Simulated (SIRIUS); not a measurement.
System: InSe.

The calculation's input:

```
{
  "control": {
    "processing_unit": "cpu",
    "std_evp_solver_name": "lapack",
    "gen_evp_solver_name": "lapack",
    "verbosity": 2,
    "print_forces": true,
    "ortho_rf": true,
    "use_second_variation": true,
    "rmt_max": 3.0,
    "num_bands_to_print": 24,
    "save_wf": true
  },
  "parameters": {
    "electronic_structure_method": "full_potential_lapwlo",
    "xc_functionals": ["XC_GGA_X_PBE", "XC_GGA_C_PBE"],
    "core_relativity": "dirac",
    "valence_relativity": "iora",
    "num_fv_states": 52,
    "smearing": "fermi_dirac",
    "smearing_width": 0.0018374661,
    "pw_cutoff": 20,
    "gk_cutoff": 3.62,
    "lmax_apw": 10,
    "lmax_rho": 8,
    "lmax_pot": 8,
    "num_mag_dims": 0,
    "auto_rmt": 0,
    "ngridk": [8, 8, 8],
    "shiftk": [0, 0, 0],
    "num_dft_iter": 80,
    "energy_tol": 1e-07,
    "density_tol": 1e-05,
    "use_symmetry": true
  },
  "settings": {"tol_ne": 1e-10},
  "iterative_solver": {"type": "exact"},
  "mixer": {"type": "anderson", "beta": 0.5, "max_history": 8},
  "unit_cell": {
    "lattice_vectors": [
      [3.7794522493, 2.1820677735, 15.9492884918],
      [-3.7794522493, 2.1820677735, 15.9492884918],
      [0.0, -4.3641355471, 15.9492884918]
    ],
    "atom_types": ["In", "Se"],
    "atom_files": {"In": "In.json", "Se": "Se.json"},
    "atoms": {
      "In": [[0.8886, 0.8886, 0.8886], [0.0, 0.0, 0.0]],
      "Se": [[0.1719, 0.1719, 0.1719], [0.3835, 0.3835, 0.3835]]
    }
  }
}
```

Run with:

```sh
OMP_NUM_THREADS=2 sirius.scf --input=sirius_start.json --output=start.json
OMP_NUM_THREADS=2 sirius.scf --input=sirius.json --output=output.json --task=1
```

Below, planes, directions and counts refer to the conventional cell (a = 4.00 Å, b = 4.00 Å, c = 25.32 Å, α = 90.00°, β = 90.00°, γ = 120.00°).

Space group R3m; not relaxed (largest force 0.4 eV/Å).

Computed with Kohn-Sham DFT of a periodic cell, PBE, all-electron FP-LAPW in SIRIUS.

> Predict the electron density between the atoms.

In–In (2.82 Å): the density is about 0.33 e/Å³ at the midpoint.

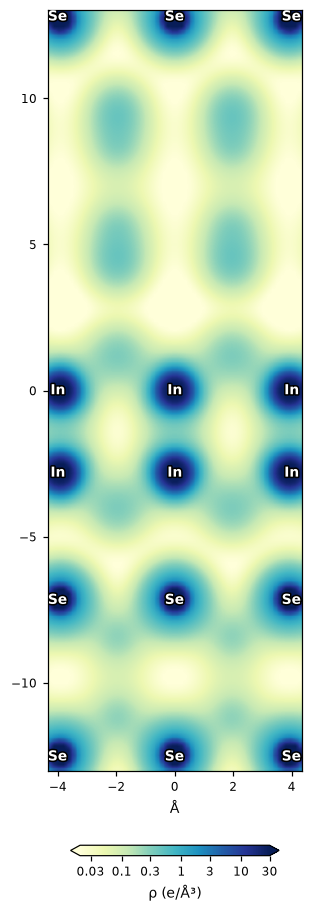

Computed electron density on the (100) plane of the conventional cell. 

The calculation treats all electrons.

Cost: a run of the PBE single point behind this (4 atoms in its input) took 8.2 min of wall time on 2 threads of AMD EPYC 7R43 (Zen 3). The host was shared, so the time is rough.
